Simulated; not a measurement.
# NbC: thermal expansion from first principles

Niobocarbide (NbC) in the cubic space group Fm3̄m, a = 4.427 Å. Computed with LDA phonons from the program in the quasi-harmonic approximation.

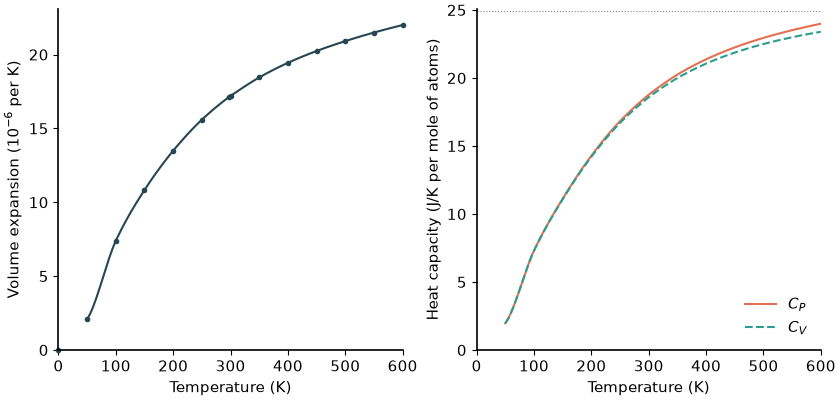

At 300 K the volume grows by 17.2 × 10⁻⁶ per kelvin, which is 5.7 × 10⁻⁶ for a length. At 600 K the heat capacity at constant pressure exceeds that at constant volume by 0.6 J/K per mole of atoms. These are quasi-harmonic values: phonons at several volumes, no other anharmonic effects.

Run time: 11 min on 8 threads of Arm Neoverse V2, shared host (DFPT phonons and thermal expansion, LDA, NbC, 2 atoms, k-mesh 16×16×16, cutoff 487.2 eV, q-mesh 4×4×4).
